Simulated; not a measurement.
# The (211) face of fcc Pb (16-atom slab): surface electronic structure, part 2 of 3

Aim: the bands that angle-resolved photoemission would see on the (211) face of fcc Pb (16-atom slab), and the vacuum level. Spin–orbit coupling is left out of the bands unless a step names it.

DFT, PBEsol, plane-wave PAW, default files, scalar-relativistic.

So far, work function, upper face (eV): step 3 (relaxing the atoms) 3.84.

### 4. Layer-resolved bands, DOS and potential

The main run: bands along the zone's path, each state's share in the top and middle regions, the DOS and the planar potential.

Input file input.yaml:

```yaml
crystal:
  lattice:
    - [3.5002068511, 0.0, 0.0]
    - [-7.0004137022, 8.5737207795, 0.0]
    - [0.0, 0.0, 29.156340258]
  atoms:
    - { symbol: Pb, position: [0.0184131678, 0.0092065839, 0.7501842083] }
    - { symbol: Pb, position: [0.8861028322, 0.6930514161, 0.7210692545] }
    - { symbol: Pb, position: [0.7025242766, 0.3512621383, 0.6891072161] }
    - { symbol: Pb, position: [0.5437802121, 0.021890106, 0.654107343] }
    - { symbol: Pb, position: [0.3754028574, 0.6877014287, 0.6213842909] }
    - { symbol: Pb, position: [0.2083333337, 0.3541666668, 0.586638333] }
    - { symbol: Pb, position: [0.0416666667, 0.0208333333, 0.551983] }
    - { symbol: Pb, position: [0.8749999997, 0.6874999998, 0.517327667] }
    - { symbol: Pb, position: [0.7083333337, 0.3541666668, 0.482672333] }
    - { symbol: Pb, position: [0.5416666667, 0.0208333333, 0.448017] }
    - { symbol: Pb, position: [0.3749999997, 0.6874999998, 0.413361667] }
    - { symbol: Pb, position: [0.2079304759, 0.353965238, 0.3786157091] }
    - { symbol: Pb, position: [0.0395531213, 0.0197765606, 0.345892657] }
    - { symbol: Pb, position: [0.8808090567, 0.6904045284, 0.3108927839] }
    - { symbol: Pb, position: [0.6972305012, 0.3486152506, 0.2789307455] }
    - { symbol: Pb, position: [0.5649201655, 0.0324600828, 0.2498157917] }
kpoints:
  mp_grid: { grid: [14, 14, 1] }
scf:
  occupations: { method: fermi_dirac, width: 0.05 }
  n_extra_bands: 28
hamiltonian:
  xc: pbesol
  pseudopotentials: { kind: paw }
output:
  forces: true
  write_potential: true
  volumetric_format: []
  efg: { contact_densities: true }
  dos:
    projected: true
    de: 0.05
    e_range: [-30, 12]
    method: { smearing: { sigma: 0.15, scheme: gaussian } }
  eigenstates:
    kpoints:
      - [0.5, 0.0, 0.0]
      - [0.45, 0.0, 0.0]
      - [0.4, 0.0, 0.0]
      - [0.35, 0.0, 0.0]
      - [0.3, 0.0, 0.0]
      - [0.25, 0.0, 0.0]
      # [... 27 more points ...]
      - [0.375, -0.375, 0.0]
      - [0.4375, -0.4375, 0.0]
    e_range: [-8.0, 4.0]
    unfold:
      supercell_matrix: [[1, 0, 0], [0, 1, 0], [0, 0, 1]]
      layers:
        axis: 3
        edges: [0.112625, 0.328392, 0.421422, 0.578578, 0.671606, 0.887374]
```

Launch:

```bash
> dft run input.yaml --threads 4 --pin off --max-ram 12288MiB --backend cpu --events-out ev --progress --plain --runs-dir out
```

Numbers of over 12 decimals in the logs are rounded to 6 here.

What it wrote:

```text
[...]
Pb: output.efg is read without spin–orbit coupling, which moves field gradients at and beside such atoms by some per cent and up to a factor of two; PAW files take it under magnetization.noncollinear and magnetization.spin_orbit
[...]
Crystal: 16 atoms, lattice volume = 874.976 Å³
Basis set: ecut = 420 eV, 17119 PW (Γ), exchange–correlation on 48×150×400 points (8 copies of the dense FFT grid, shifted against one another)
Bands: 140, of which v1, the nominal top of the filled ones, is band 112 counted from 1 (111 counted from 0)
Symmetry: 4 space group operations
[...]
k-points: 64 of 196
[...]
SCF iter   1: F=—  HF=-188077.607870 eV  |F-HF|=—  |Δ(HF+E_count)|=         —  Δρ=1.84e-3  dr2=2.31e-1  ethr=1.77e-3  ⟨swp⟩=7.0  Hψ=37813  notcnv=0  defer=468
[...]
SCF iter   7: F=-188077.589078 eV  HF=-188077.589078 eV  |F-HF|=1.62e-8  |Δ(HF+E_count)|=   7.70e-8  Δρ=1.18e-6  dr2=2.80e-8  ethr=4.46e-11  ⟨swp⟩=19.5  Hψ=90127  notcnv=0
SCF 1 converged in 7 iterations: F = -188077.589078 eV  dr2 = 2.80e-8
[...]
SCF converged after 7 iterations
Free energy (F): -188077.589078 eV
[...]
Internal energy: -188077.527795 eV  (E = F + TS)
E sigma→0 (E₀):  -188077.558437 eV
Entropy (-TS):   -0.061283 eV (-3.830 meV/atom)
Fermi energy:    4.274390 eV
[...]
--- Forces (eV/Å), atoms counted from 1 ---
  atom   1  Pb     0.00000000    -0.01214758    -0.00744949
  atom   2  Pb     0.00000000     0.02775062    -0.00229047
  atom   3  Pb     0.00000000    -0.01134674    -0.00872644
  atom   4  Pb     0.00000000    -0.01345065     0.00078182
  atom   5  Pb     0.00000000    -0.01322619    -0.01264517
  atom   6  Pb     0.00000000    -0.00785992     0.15831390
  atom   7  Pb     0.00000000    -0.06932370    -0.10537787
  atom   8  Pb     0.00000000     0.07120627     0.07275090
  atom   9  Pb     0.00000000    -0.07120627    -0.07275090
  atom  10  Pb     0.00000000     0.06932370     0.10537787
  atom  11  Pb     0.00000000     0.00785992    -0.15831390
  atom  12  Pb     0.00000000     0.01322619     0.01264517
  atom  13  Pb     0.00000000     0.01345065    -0.00078182
  atom  14  Pb     0.00000000     0.01134674     0.00872644
  atom  15  Pb     0.00000000    -0.02775062     0.00229047
  atom  16  Pb     0.00000000     0.01214758     0.00744949
  max |Σ_I F_I| component: 1.91e-17 eV/Å
--- PAW observables at the nuclei: V_zz in 10²¹ V/m², potentials from the cell's mean, atoms counted from 1 ---
  atom   1  Pb V_zz =    -6.637424   η = 0.7120   by run symmetry: allowed
            electrostatic potential = -17473.344793 V   contact ρ = 16511708.483500 e/Å³
  atom   2  Pb V_zz =    +9.766031   η = 0.7764   by run symmetry: allowed
            electrostatic potential = -17473.388504 V   contact ρ = 16511712.739074 e/Å³
  atom   3  Pb V_zz =    +5.062923   η = 0.0070   by run symmetry: allowed
            electrostatic potential = -17473.324835 V   contact ρ = 16511736.216059 e/Å³
  atom   4  Pb V_zz =    -6.869477   η = 0.5841   by run symmetry: allowed
            electrostatic potential = -17473.474820 V   contact ρ = 16511731.111390 e/Å³
  atom   5  Pb V_zz =    -5.720258   η = 0.4590   by run symmetry: allowed
            electrostatic potential = -17473.403917 V   contact ρ = 16511743.110270 e/Å³
  atom   6  Pb V_zz =    -2.730704   η = 0.1203   by run symmetry: allowed
            electrostatic potential = -17473.373365 V   contact ρ = 16511745.102318 e/Å³
  atom   7  Pb V_zz =    -1.485167   η = 0.7085   by run symmetry: allowed
            electrostatic potential = -17473.324501 V   contact ρ = 16511745.252726 e/Å³
  atom   8  Pb V_zz =    -7.638316   η = 0.1688   by run symmetry: allowed
            electrostatic potential = -17473.325451 V   contact ρ = 16511738.401803 e/Å³
  atom   9  Pb V_zz =    -7.638316   η = 0.1688   by run symmetry: allowed
            electrostatic potential = -17473.325451 V   contact ρ = 16511738.401803 e/Å³
  atom  10  Pb V_zz =    -1.485167   η = 0.7085   by run symmetry: allowed
            electrostatic potential = -17473.324501 V   contact ρ = 16511745.252726 e/Å³
  atom  11  Pb V_zz =    -2.730704   η = 0.1203   by run symmetry: allowed
            electrostatic potential = -17473.373365 V   contact ρ = 16511745.102318 e/Å³
  atom  12  Pb V_zz =    -5.720258   η = 0.4590   by run symmetry: allowed
            electrostatic potential = -17473.403917 V   contact ρ = 16511743.110270 e/Å³
  atom  13  Pb V_zz =    -6.869477   η = 0.5841   by run symmetry: allowed
            electrostatic potential = -17473.474820 V   contact ρ = 16511731.111390 e/Å³
  atom  14  Pb V_zz =    +5.062923   η = 0.0070   by run symmetry: allowed
            electrostatic potential = -17473.324835 V   contact ρ = 16511736.216059 e/Å³
  atom  15  Pb V_zz =    +9.766031   η = 0.7764   by run symmetry: allowed
            electrostatic potential = -17473.388504 V   contact ρ = 16511712.739074 e/Å³
  atom  16  Pb V_zz =    -6.637424   η = 0.7120   by run symmetry: allowed
            electrostatic potential = -17473.344793 V   contact ρ = 16511708.483500 e/Å³
--- Band table (eV; the first three rows and the last of 64) ---
  k-point 0: bands = [... 108 lower, 3.8359, 4.6516, 4.7798, 5.3168, 5.8035, 5.9225, 6.0607, 6.1297, ... 24 higher]
  k-point 1: bands = [... 108 lower, 3.8245, 4.5563, 4.8254, 5.3412, 5.7074, 5.8431, 6.0462, 6.2753, ... 24 higher]
  k-point 2: bands = [... 108 lower, 4.1841, 4.5496, 4.7737, 5.3453, 5.4609, 5.8286, 6.1695, 6.3997, ... 24 higher]
  k-point 63: bands = [... 108 lower, 2.7109, 2.7109, 2.7993, 2.7993, 3.3984, 3.3984, 4.0102, 4.0102, ... 24 higher]
```

Wall time 5.3 min (4 threads of Arm Neoverse V1, shared host); peak memory 6.1 GiB; 21 min of CPU time.

This step gave:

```yaml
free_energy: -188077.5891 eV
energy_at_zero_smearing: -188077.5584 eV
smearing_term_ts: 0.06128 eV
fermi_energy: 4.274 eV
zero_of_energy: Fermi level
share_of_occupied_states_in_no_projected_shell: 0.0028 of the occupied states in the window
dos_at_the_fermi_level: 7.484 states/eV/cell
work_function_upper_face: 3.847 eV
work_function_lower_face: 3.847 eV
```

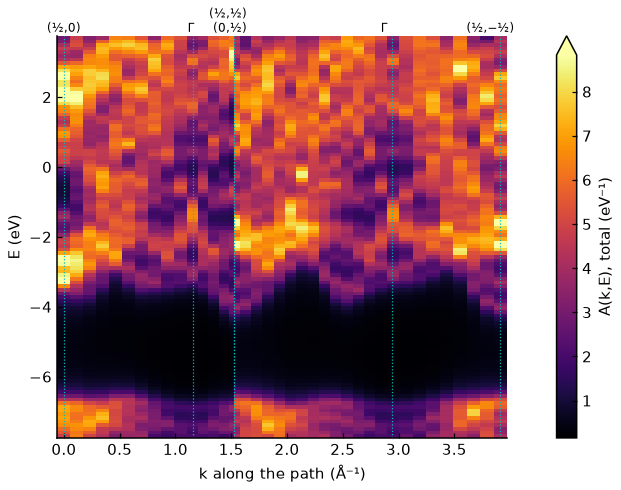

A(k,E), total over k along the path and E. Zero: Fermi level.

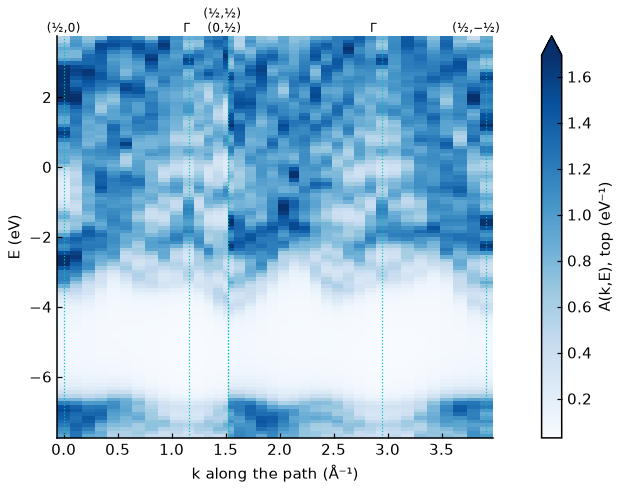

A(k,E), top over k along the path and E. Zero: Fermi level.

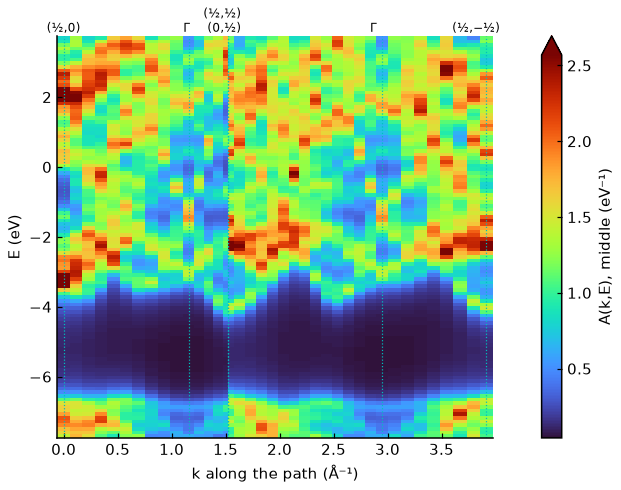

A(k,E), middle over k along the path and E. Zero: Fermi level.

Peaks of A(k,E) at the labelled points: for each region the eleven nearest the zero at most, each over 6 % of that point's highest, and the highest may be left out; weight and spread sum the levels within three half widths or 0.3 eV, so near peaks share levels. Peaks of the spectral function, the first 40 of 157 rows:

| point | weight on | E (eV) | A (1/eV) | weight near the peak | rms spread of levels (eV) |
| --- | --- | --- | --- | --- | --- |
| (½,0) | total | -6.9 | 7.288 | 8 | 0.236 |
| (½,0) | total | -3.22 | 9.389 | 10 | 0.272 |
| (½,0) | total | -2.66 | 9.548 | 12 | 0.382 |
| (½,0) | total | -2.12 | 5.037 | 6 | 0.241 |
| (½,0) | total | -1.4 | 4.028 | 2 | 0 |
| (½,0) | total | 0.18 | 5.079 | 4 | 0.154 |
| (½,0) | total | 0.44 | 5.593 | 8 | 0.351 |
| (½,0) | total | 0.94 | 6.915 | 6 | 0.247 |
| (½,0) | total | 2.08 | 12.95 | 14 | 0.342 |
| (½,0) | total | 2.6 | 8.894 | 12 | 0.311 |
| (½,0) | total | 3.38 | 4.738 | 6 | 0.45 |
| (½,0) | top | -6.92 | 1.546 | 1.558 | 0.22 |
| (½,0) | top | -3.16 | 1.191 | 1.477 | 0.262 |
| (½,0) | top | -2.66 | 1.91 | 2.305 | 0.367 |
| (½,0) | top | -2.1 | 1.312 | 1.329 | 0.246 |
| (½,0) | top | -1.4 | 0.855 | 0.421 | 0 |
| (½,0) | top | 0.18 | 0.902 | 0.651 | 0.153 |
| (½,0) | top | 0.44 | 0.946 | 1.625 | 0.358 |
| (½,0) | top | 1 | 1.592 | 1.578 | 0.354 |
| (½,0) | top | 2.08 | 2.386 | 2.528 | 0.328 |
| (½,0) | top | 2.56 | 1.857 | 2.482 | 0.318 |
| (½,0) | top | 3.38 | 0.893 | 1.345 | 0.465 |
| (½,0) | middle | -6.84 | 1.618 | 2.096 | 0.239 |
| (½,0) | middle | -3.26 | 3.575 | 2.698 | 0.161 |
| (½,0) | middle | -2.64 | 1.995 | 2.208 | 0.376 |
| (½,0) | middle | -2.1 | 1.26 | 1.306 | 0.25 |
| (½,0) | middle | -1.4 | 1.159 | 0.588 | 0 |
| (½,0) | middle | 0.18 | 1.698 | 1.346 | 0.153 |
| (½,0) | middle | 0.42 | 1.715 | 1.993 | 0.299 |
| (½,0) | middle | 0.88 | 1.768 | 1.524 | 0.236 |
| (½,0) | middle | 2.06 | 3.87 | 3.181 | 0.248 |
| (½,0) | middle | 2.64 | 2.369 | 3.278 | 0.298 |
| (½,0) | middle | 3.4 | 1.346 | 1.412 | 0.387 |
| Γ | total | -7.4 | 2.243 | 4 | 0.43 |
| Γ | total | -6.9 | 1.977 | 2 | 0.251 |
| Γ | total | -3.04 | 3.865 | 3 | 0.132 |
| Γ | total | -1.78 | 5.418 | 7 | 0.293 |
| Γ | total | -1.4 | 6.652 | 8 | 0.293 |
| Γ | total | -0.46 | 2.632 | 2 | 0.26 |
| Γ | total | 0.44 | 3.579 | 2 | 0.064 |

The DOS has structure finer than the step of the table below, so its rows give means over 2 eV, whole bins alone (the curve runs from -19.1 to 3.58 eV). Peaks (eV: height): total -16.9: 352; Pb 6p -2.1: 11.7, -0.6: 8.17, 2.2: 12.7, 2.7: 11.9; Pb 6s -6.8: 12.0; Pb 5d -16.9: 351.

DOS against E, zero at the Fermi level; means over each step; values in states/eV/cell:

| E (eV) | total | Pb 6p | Pb 6s | Pb 5d |
| --- | --- | --- | --- | --- |
| -18 | 22.9 | 0.0558 | 0.0256 | 22.8 |
| -16 | 57.1 | 0.110 | 0.0312 | 56.9 |
| -14 | 0 | 0 | 0 | 0 |
| -12 | 0.711 | 0.151 | 0.558 | 5.7e-4 |
| -10 | 4.19 | 1.27 | 2.90 | 0.0176 |
| -8 | 8.95 | 1.43 | 7.43 | 0.0544 |
| -6 | 2.15 | 0.0908 | 2.04 | 0.00661 |
| -4 | 1.87 | 1.74 | 0.0896 | 0.00634 |
| -2 | 9.81 | 8.60 | 1.01 | 0.0426 |
| 0 | 8.79 | 7.64 | 0.910 | 0.0390 |
| 2 | 11.8 | 10.6 | 0.573 | 0.0354 |

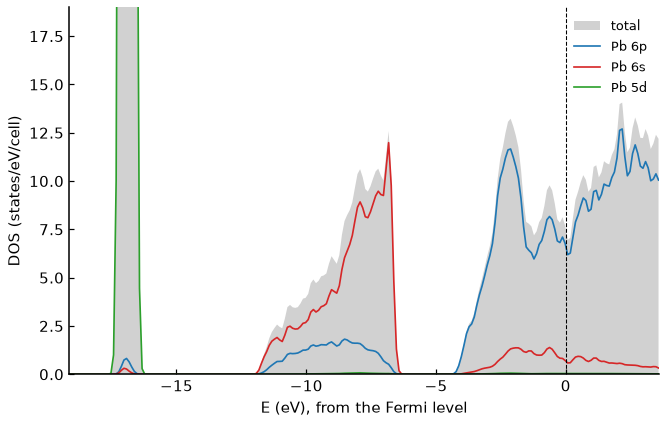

DOS against E. The peaks of deep states run off the scale.

Simulated valence spectra by photon energy, shown to 13 eV, since a deeper line would dwarf them at some energies; the 100 % can be that line's tail at the edge; this run's widths, added to any smearing of the DOS itself: Gaussian 0.45 eV, Lorentzian 0.2 eV plus 0.05 an eV of depth. The intensity by binding energy, zero at the Fermi level; values in % of the maximum within 13 eV:

| binding energy (eV) | 21.2 eV | 60 eV | 1486.7 eV | 9251.7 eV |
| --- | --- | --- | --- | --- |
| 0 | 38.5 | 12.9 | 28.9 | 26.9 |
| 2 | 98.6 | 25.3 | 66.6 | 66.0 |
| 4 | 15.4 | 11.9 | 19.1 | 13.8 |
| 6 | 4.90 | 14.1 | 25.6 | 19.7 |
| 8 | 28.8 | 26.5 | 92.9 | 94.6 |
| 10 | 17.3 | 36.2 | 64.6 | 49.4 |
| 12 | - | 65.4 | 70.1 | 28.9 |

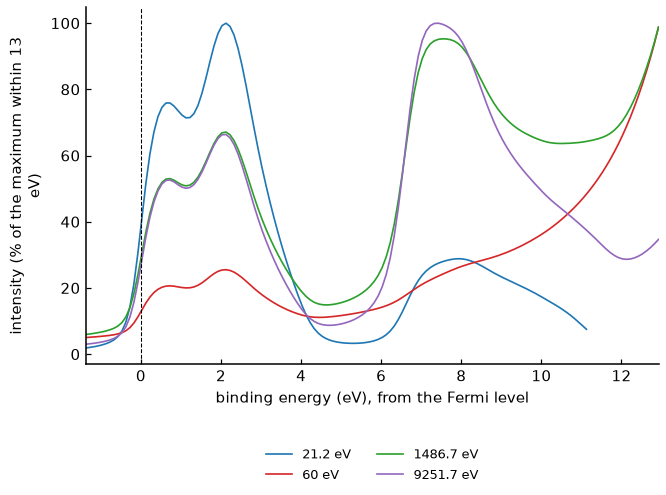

Intensity against binding energy.

Maxima picked by a test of local sharpness, so broad peaks and shoulders can be missing; peaks within 0.45 eV of a curve's cut are left out. Valence peaks, by row:

| photon energy (eV) | binding energy (eV) | height (% of the maximum within 13 eV) | main shell | its share (%) |
| --- | --- | --- | --- | --- |
| 21.2 | 7.95 | 28.83 | Pb 6s | 52.27 |
| 21.2 | 2.1 | 100 | Pb 6p | 97.53 |
| 21.2 | 0.7 | 76.02 | Pb 6p | 96.81 |
| 60 | 16.9 | 4843 | Pb 5d | 99.99 |
| 60 | 2.1 | 25.53 | Pb 6p | 60.55 |
| 60 | 0.7 | 20.64 | Pb 6p | 60.32 |
| 1487 | 16.9 | 4757 | Pb 5d | 99.96 |
| 1487 | 7.55 | 95.26 | Pb 6s | 72.82 |
| 1487 | 2.1 | 67.15 | Pb 6p | 69.45 |
| 1487 | 0.7 | 53.08 | Pb 6p | 65.25 |
| 9252 | 16.9 | 1572 | Pb 5d | 99.86 |
| 9252 | 7.4 | 100 | Pb 6s | 87.98 |
| 9252 | 2.1 | 66.46 | Pb 6p | 74.83 |
| 9252 | 0.7 | 52.68 | Pb 6p | 69.8 |

[end of part 2 of 3]

[Logs are printed without paths, hosts, clocks, repeated set-up lines and the standing remarks that a program may print on its own settings, such as how far it seeks lower states.]

[Hosts, paths, dates, database ids (printed as entryN), source tags and the programs' standing remarks are cut or masked in the printed files.]

[Maps of the electrostatic potential energy from the program leave out the sawtooth potential of an applied field or a dipole correction, so their vacuum need not be flat; work functions include it.]
